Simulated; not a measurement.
**GaAs: geometry relaxation (part 1 of 2)**

- system: GaAs (F-43m, 2 atoms in the cell)
- method: DFT LDA, scalar-relativistic, plane waves, PAW, no spin polarisation

The structure derives from a Materials Project entry. Figures and captions count atoms from 1; the log counts them from 0 in places.

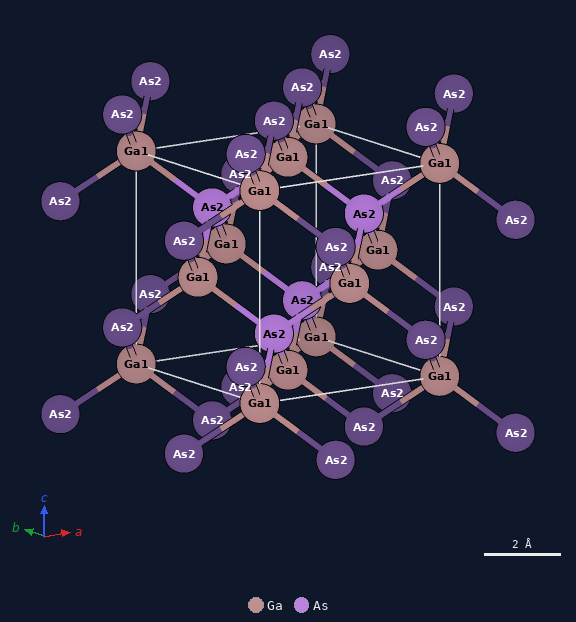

*The structure as given in the input (ball-and-stick view of the cell 4 times as large as that of the calculation, set on its symmetry axes, seen at an oblique angle; neighbours outside the cell are drawn fainter; atoms are numbered from 1 in the order of the input).*

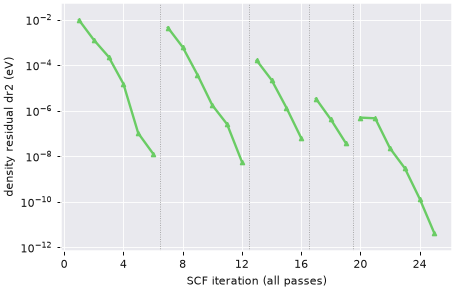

*Convergence of the self-consistent field: density residual dr2 against the SCF iteration. The dotted lines part the SCF passes of the relaxation: geometry steps, rejected trials and re-solves on a re-selected basis.*

The 5 passes take 3 to 6 iterations each, 25 in all.

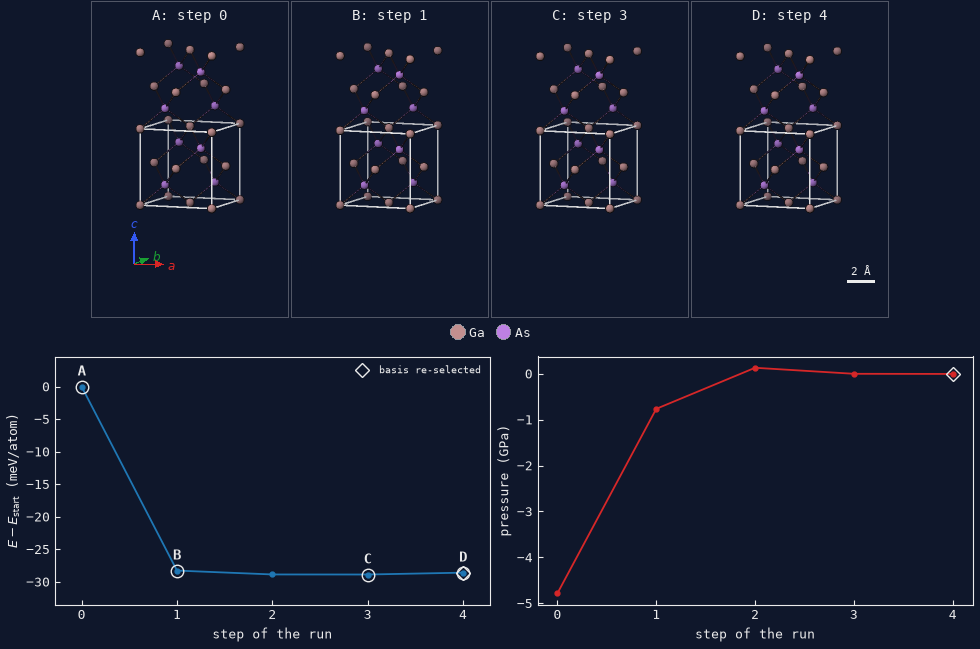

*Frames of the relaxation (ball-and-stick view of the cell 4 times as large as that of the calculation, set on its symmetry axes, repeated 1 × 1 × 2, seen slightly off an axis) above the curves, on which the letters mark them (the first geometry is step 0 here and step 1 in the log).*

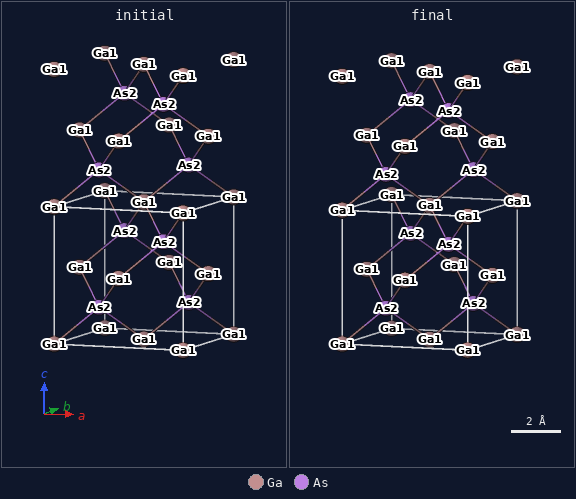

*Before (left) and after (right) the relaxation, at one scale (ball-and-stick view of the cell 4 times as large as that of the calculation, set on its symmetry axes, repeated 1 × 1 × 2, seen slightly off an axis).*

The atoms keep their places relative to the cell (all moves are under 0.005 Å). The drawn cell changes as follows: a = b = c 5.750 → 5.603 Å (−2.6 %); the volume changes by −7.5 %. Among the contacts that change: Ga1–As2 2.490 → 2.426 Å. The space group stays F-43m (No. 216). Over 3 geometry steps the energy falls by 28.9 meV per atom. All forces vanish by symmetry, so only the cell relaxes. The pressure goes from −4.78 to −0.01 GPa. A last SCF at the same geometry on a re-selected plane-wave basis shifts the energy by +0.3 meV per atom. (Atoms are counted from 1 in the order of the input.)

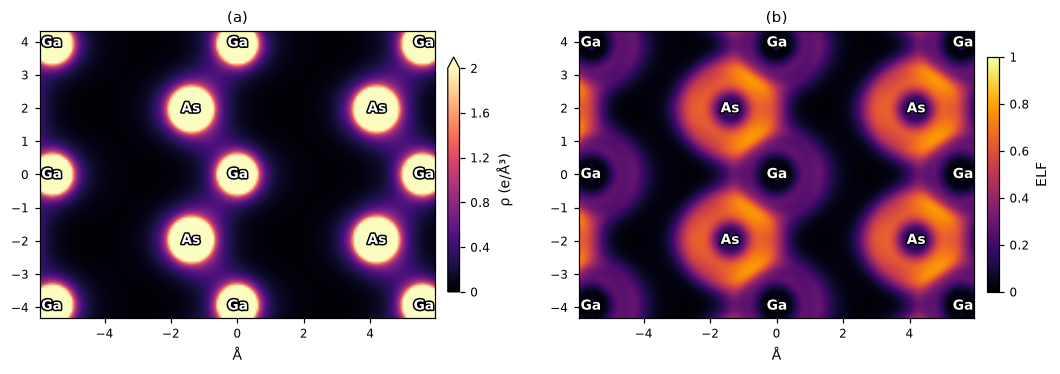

*(a) valence charge density (pseudo); (b) ELF on the (101) plane of the conventional cell.*

Atoms in the plane: Ga and As. Away from the nuclei the density in this plane falls to 0.02 e/Å³ at its lowest. The strong features right at Ga lie inside the PAW spheres (semicore, d or f shells) and say nothing about bonding. The fields are those of the smooth PAW valence density.

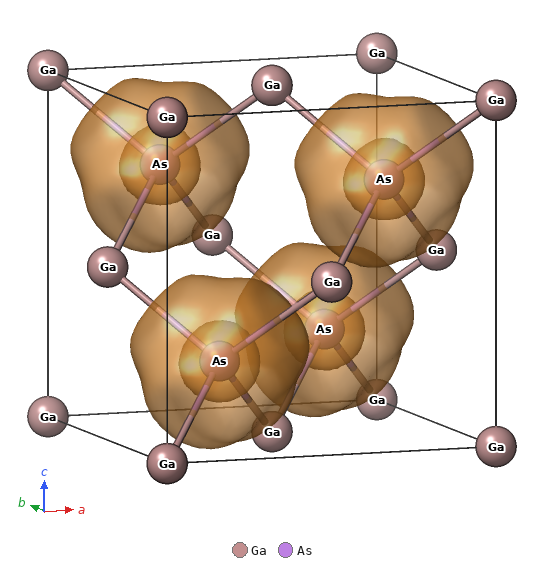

*Isosurface of the ELF at 0.55 (orange), seen slightly off an axis. Only the valence region is drawn (cores and ρ < 0.01 e/Å³ removed). Sticks mark near contacts. The outline is the cell set on symmetry axes.*

These pictures come from the run below.

### Input file
```yaml
crystal:
  lattice:
    - [0.0, 2.87509105, 2.87509105]
    - [2.87509105, 0.0, 2.87509105]
    - [2.87509105, 2.87509105, 0.0]
  atoms:
    - { symbol: Ga, position: [0.0, 0.0, 0.0] }
    - { symbol: As, position: [0.75, 0.75, 0.75] }
basis:
  ecutwfc: 420
kpoints:
  mp_grid: { grid: [12, 12, 12] }
hamiltonian:
  xc: lda
scf:
  occupations: { method: gaussian, width: 0.1 }
output:
  forces: true
  stress: true
  eigenvalues: true
  write_density: true
  write_potential: true
  elf: true
  volumetric_format: npy
relax:
  adjacent_minimum: "off"
  f_tol: 0.005
  max_steps: 80
  cell: { stress_tol: 0.05 }
```

Command:
```bash
dft run input.yaml --threads 4 --pin off --max-ram 8192MiB --backend cpu --events-out ev --progress --plain --runs-dir out
```

### The program's output
```
Engine: dft, x86_64-unknown-linux-gnu
Pseudopotentials: kind: paw
Pseudopotential: Ga, paw, valence charge 13, recommended cutoff 420 eV (normal), Ga.paw
Pseudopotential: As, paw, valence charge 15, recommended cutoff 420 eV (normal), As.paw
Functional definition: SPW92
  exchange = slater_x
  correlation = pw_c
Crystal: 2 atoms, lattice volume = 47.532 Å³
Basis set: ecut = 420 eV, 941 PW (Γ)
Bands: 18, of which v1, the nominal top of the filled ones, is band 14 counted from 1 (13 counted from 0)
Symmetry: 24 space group operations
Space group: F-43m (ITA 216), of the structure as read, at distance tolerance 3.6e-5 Å
k-points: 72 of 1728 (time reversal used)
Non-local potential: Ga, projectors of the file, l = 0: 2, l = 1: 2, l = 2: 3, l = 3: 1
Non-local potential: As, projectors of the file, l = 0: 2, l = 1: 2, l = 2: 3, l = 3: 1
PAW form: soft (Blöchl's): semilocal exchange-correlation on the pseudo side does not see the compensation charge
PAW frozen core: Ga, regenerated for the run's functional, and the local potential with it (the file was generated under x = pbe(κ = 0.804, μ = 0.2195149727645171), c = pbe(β = 0.06672455060314922))
PAW frozen core: As, regenerated for the run's functional, and the local potential with it (the file was generated under x = pbe(κ = 0.804, μ = 0.2195149727645171), c = pbe(β = 0.06672455060314922))
PAW one-centre angular grid: Ga, 590 points (default); XC on 64 Gauss nodes
PAW one-centre angular grid: As, 590 points (default); XC on 64 Gauss nodes
Initial density: superposition of atomic densities (neutral atoms: chi_scale 0, normalization atom), corrected by the library's trained network
Initial wavefunctions: pseudopotential atomic-orbital guess
Functional: x = slater, c = lda
SCF iter   1: F=—  HF=-8481.243874 eV  |F-HF|=—  |Δ(HF+E_count)|=         —  Δρ=5.30e-3  dr2=9.72e-3  ethr=1.77e-3  ⟨swp⟩=5.3  Hψ=6030  notcnv=0
preconditioner: auto → none  [insulator: Δε(μ)=0.676 eV  Ē_g=15.226 eV  σ=0.100 eV  W_gap=0.77  n_scr=14 (ndim 8)  ℏωp=22.9 eV  f_vac=0.105  D(μ)=0.03/eV (n_scr^D=0)  ε∞_Penn≈3.3]
SCF iter   2: F=—  HF=-8481.240563 eV  |F-HF|=—  |Δ(HF+E_count)|=   3.31e-3  Δρ=2.58e-3  dr2=1.31e-3  ethr=3.47e-5  ⟨swp⟩=2.2  Hψ=2557  notcnv=0
SCF iter   3: F=—  HF=-8481.240446 eV  |F-HF|=—  |Δ(HF+E_count)|=   1.17e-4  Δρ=8.04e-4  dr2=2.37e-4  ethr=4.69e-6  ⟨swp⟩=2.0  Hψ=1930  notcnv=0
SCF iter   4: F=—  HF=-8481.240373 eV  |F-HF|=—  |Δ(HF+E_count)|=   7.28e-5  Δρ=2.70e-4  dr2=1.53e-5  ethr=8.46e-7  ⟨swp⟩=2.0  Hψ=1943  notcnv=0
SCF iter   5: F=—  HF=-8481.240371 eV  |F-HF|=—  |Δ(HF+E_count)|=   2.31e-6  Δρ=2.01e-5  dr2=1.04e-7  ethr=5.46e-8  ⟨swp⟩=2.0  Hψ=1798  notcnv=0
SCF iter   6: F=-8481.240371 eV  HF=-8481.240371 eV  |F-HF|=2.54e-8  |Δ(HF+E_count)|=   4.13e-9  Δρ=7.24e-6  dr2=1.32e-8  ethr=3.57e-10  ⟨swp⟩=8.6  Hψ=9348  notcnv=0
SCF 1 converged in 6 iterations: F = -8481.240371 eV  dr2 = 1.32e-8
  greatest PAW one-centre occupation: 0.999 electrons in one spin orbital (limit 2), on the As atom at site 1 (counted from 0), in its partial waves of l = 2
relax step   1: F+E_penalty+E_count = -8481.24037065 eV  Δ(F+E_penalty+E_count) = +0.000e0 eV  max|allowed force component| = 1.191e-16 eV/Å  Δτ_max = 0.0000 Å  P = -4.782 GPa  Ω = 47.532 Å³  (6 SCF iters, dr2 threshold 1.00e-7 eV, accepted)
Crystal: 2 atoms, lattice volume = 44.449 Å³
Basis set: ecut = 420 eV, 893 PW (Γ)
Initial density: handed on by an earlier stage of this run
Initial wavefunctions: those handed on with the density
iter 1 solved again at ethr=1.61e-5 eV; its pass at ethr=3.10e-3 eV (dr2=4.51e-3 eV) is discarded
SCF iter   1: F=—  HF=-8481.298339 eV  |F-HF|=—  |Δ(HF+E_count)|=         —  Δρ=2.81e-3  dr2=4.53e-3  ethr=1.61e-5  ⟨swp⟩=1.0  Hψ=7281  notcnv=0
preconditioner: auto → none  [insulator: Δε(μ)=0.412 eV  Ē_g=15.558 eV  σ=0.100 eV  W_gap=1.00  n_scr=14 (ndim 8)  ℏωp=23.6 eV  f_vac=0.053  D(μ)=0.00/eV (n_scr^D=0)  ε∞_Penn≈3.3]
SCF iter   2: F=—  HF=-8481.297070 eV  |F-HF|=—  |Δ(HF+E_count)|=   1.27e-3  Δρ=1.21e-3  dr2=6.31e-4  ethr=1.61e-5  ⟨swp⟩=2.0  Hψ=1487  notcnv=0
SCF iter   3: F=—  HF=-8481.296942 eV  |F-HF|=—  |Δ(HF+E_count)|=   1.28e-4  Δρ=2.55e-4  dr2=3.83e-5  ethr=2.25e-6  ⟨swp⟩=2.8  Hψ=2293  notcnv=0
SCF iter   4: F=—  HF=-8481.296923 eV  |F-HF|=—  |Δ(HF+E_count)|=   1.90e-5  Δρ=9.30e-5  dr2=1.77e-6  ethr=1.37e-7  ⟨swp⟩=2.0  Hψ=2304  notcnv=0
SCF iter   5: F=—  HF=-8481.296923 eV  |F-HF|=—  |Δ(HF+E_count)|=   1.04e-7  Δρ=2.79e-5  dr2=2.58e-7  ethr=7.14e-10  ⟨swp⟩=9.4  Hψ=10974  notcnv=0
SCF iter   6: F=-8481.296923 eV  HF=-8481.296923 eV  |F-HF|=4.69e-10  |Δ(HF+E_count)|=   1.68e-7  Δρ=5.28e-6  dr2=5.80e-9  ethr=7.14e-10  ⟨swp⟩=8.7  Hψ=8878  notcnv=0
SCF 2 converged in 6 iterations: F = -8481.296923 eV  dr2 = 5.80e-9
  Residual-converged pass: ⟨swp⟩=1.0  Hψ=1585  notcnv=0  max |occ|·‖R‖ = 7.1e-9 eV (tolerance 1.0e-8 eV)  dr2=5.80e-9  dr2_onsite=4.80e-9  max |Δocc| = 1.8e-11
relax step   2: F+E_penalty+E_count = -8481.29692325 eV  Δ(F+E_penalty+E_count) = -5.655e-2 eV  max|allowed force component| = 1.959e-17 eV/Å  Δτ_max = 0.0000 Å  P = -0.765 GPa  Ω = 44.449 Å³  energy of the carried Pulay correction = +5.232e-4 eV  (6 SCF iters, dr2 threshold 2.00e-7 eV, accepted)
Crystal: 2 atoms, lattice volume = 43.906 Å³
Basis set: ecut = 420 eV, 869 PW (Γ)
iter 1 solved again at ethr=5.95e-7 eV; its pass at ethr=3.10e-3 eV (dr2=1.66e-4 eV) is discarded
```

The LDA cell relaxation behind this (2 atoms in its input) took 13 s (wall time) on 4 threads of Intel Xeon Platinum 8259CL (Skylake/Cascade Lake), with a peak memory of 0.5 GiB. The host was shared, and the program was a development build.
